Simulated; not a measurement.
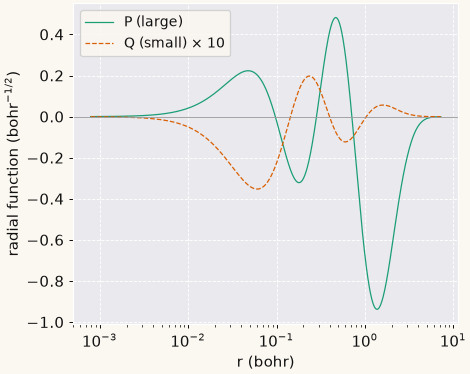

The large and small radial components of one occupied spinor. It is 5p3/2. The spinor has κ = −2: the large component has l = 1 and 3 radial nodes (r = 0.0967, 0.283 and 0.711 bohr), the small one has l = 2. The small component carries 0.020 % of the norm; ⟨r⟩ = 1.55 bohr and the eigenvalue is −50.8 eV. The nodes of P give n − l − 1 and its extent picks the shell; Q has as many nodes as P for κ < 0 and one more for κ > 0.

# Atomic calculation for Gd³⁺

- system: the gadolinium ion Gd³⁺ in the configuration [Xe] 4f7 (4f5/2: 6, 4f7/2: 1).
- method: Dirac Kohn-Sham, HCTH/407, spin-unpolarised, spherical densities, point nucleus (the in-house radial solver)

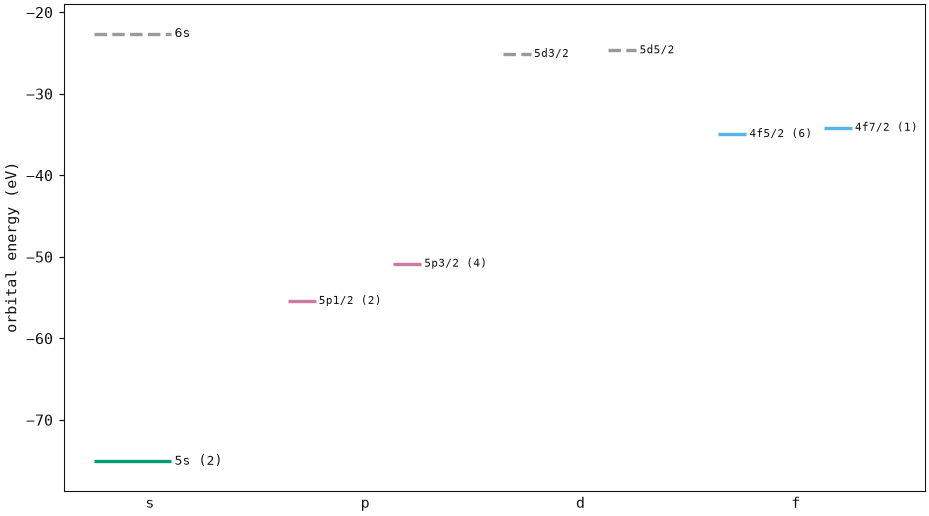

The outer levels are drawn by angular momentum (occupations in brackets, the lower j at the left of each column, empty levels dashed). The highest occupied level is 4f7/2 at −34.2 eV. The highest 4 occupied levels, from the top down, are 4f7/2 (−34.2 eV), 4f5/2 (−34.9 eV), 5p3/2 (−50.8 eV), 5p1/2 (−55.4 eV). The lowest empty level drawn is 5d3/2 at −25.1 eV. Spin-orbit splittings: 5d 0.450 eV, 4f 0.775 eV, 5p 4.57 eV.

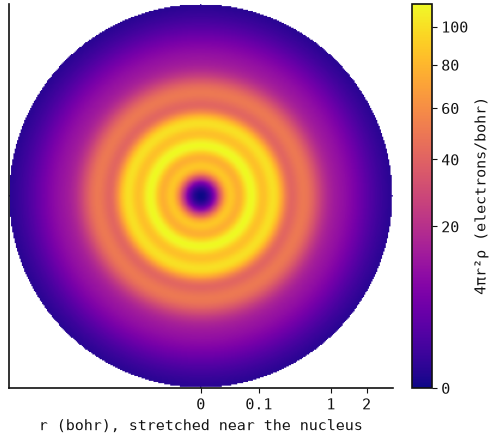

The radial density 4πr²ρ as a disc about the nucleus, with the radius drawn as r to the power 0.35. There are 4 maxima, at r = 0.0152, 0.0675, 0.188 and 0.515 bohr, parted by minima at 0.0294, 0.124 and 0.371 bohr, inside which lie 2.0, 11.2 and 29.4 electrons. The configuration has 5 principal shells, so not every shell has a maximum of its own.

Input and output of the run follow.

**The input**
```
Z 64
configuration [Xe] 4f7 6s0 5d0
relativity Dirac
functional hcth_407
spin unpolarised
j_filling energy
nucleus point
c 137.035999084
```

Energies in input and log are in hartree, lengths in bohr.

**The program's output**
```
1s1/2   1   2.0000       -1839.82934425
2s1/2   1   2.0000        -304.71448381
2p1/2   1   2.0000        -289.48713003
2p3/2   1   4.0000        -263.91516097
3s1/2   1   2.0000         -68.31625810
3p1/2   1   2.0000         -61.70687541
3p3/2   1   4.0000         -56.45381133
3d3/2   1   4.0000         -45.03317172
3d5/2   1   6.0000         -43.88593923
4s1/2   1   2.0000         -14.51381577
4p1/2   1   2.0000         -11.93602884
4p3/2   1   4.0000         -10.76540790
4d3/2   1   4.0000          -6.51305599
4d5/2   1   6.0000          -6.30086605
4f5/2   1   6.0000          -1.28398969
4f7/2   1   1.0000          -1.25550750
5s1/2   1   2.0000          -2.75770023
5p1/2   1   2.0000          -2.03620673
5p3/2   1   4.0000          -1.86830348
6s1/2   1   0.0000          -0.83186468
5d3/2   1   0.0000          -0.92281989
5d5/2   1   0.0000          -0.90628500
Etot -11285.4827883639
Ekin 12306.89803822042
Encl -27667.329763475343
Eh 4331.149490039788
Exc -256.20055314876674
err 4.52983849981976e-10
it 15
```

**Slater integrals of the outer shells (hartree)**

| integral | value |
| --- | --- |
| F0(4f7/2,4f7/2) | 1.0960 |
| F2(4f7/2,4f7/2) | 0.5152 |
| F4(4f7/2,4f7/2) | 0.3221 |
| F6(4f7/2,4f7/2) | 0.2314 |
| F0(4f7/2,4f5/2) | 1.1026 |
| F2(4f7/2,4f5/2) | 0.5186 |
| F4(4f7/2,4f5/2) | 0.3242 |
| F6(4f7/2,4f5/2) | 0.2329 |

**Key numbers**

- outcome: converged
- total energy: −11285.4828 hartree
- kinetic energy: 12306.8980 hartree
- electron–nucleus energy: −27667.3298 hartree
- Hartree energy: 4331.1495 hartree
- exchange–correlation energy: −256.200553 hartree
- radius at density 0.001 e/bohr³: 3.24 bohr
- SCF iterations: 15
- hardware: 1 CPU thread, shared host

Run time: the run behind this took 0.24 s (wall time) on one thread (processor not recorded).
